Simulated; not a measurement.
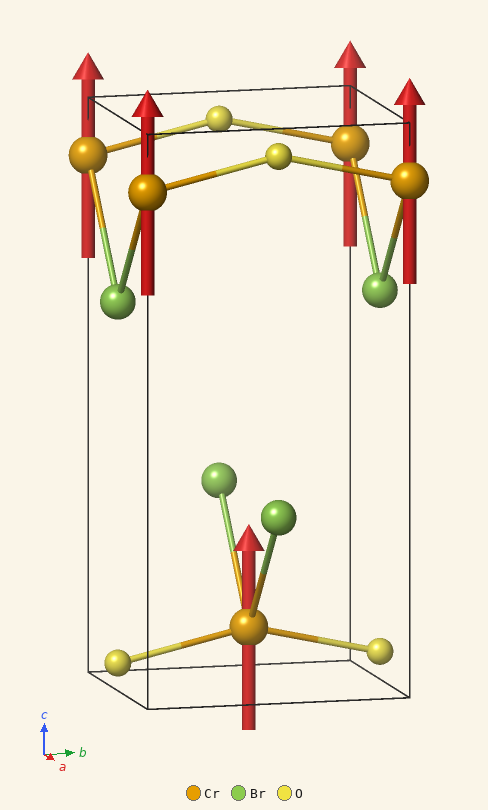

We look at a ball-and-stick model of the crystal slightly off an axis. The parallelepiped is the simulation cell. Arrows are the site magnetic moments above 0.25 μB (those induced on non-metal atoms are left out); longer means larger, and red and blue are up and down (without spin-orbit coupling the axis itself is arbitrary).

This is the state reached for CrBrO. Method used: unnamed code, DFT PBE+D3(BJ), scalar-relativistic, plane waves, PAW. It ran with a cutoff energy of 420 eV, a 12×10×4 k-point grid, Gaussian smearing of 0.02 eV, collinear spins.

What do the arrows say about the order?

Answer. Ferromagnetic (within this cell). Site moments: 2 Cr +2.4 μB. The net spin moment of the whole cell is 6.0 μB, including what lies between the atoms and on sites without an arrow.

The initial geometry was a structure as deposited in the Crystallography Open Database. Earlier steps of the study may have refined or changed the cell and positions. It was run through an electronic-structure code as a DFT input.

Time and hardware: the PBE+D3(BJ) single point behind this (6 atoms in its input) took 60 s (wall time) on one thread (processor not recorded). The program was a development build.
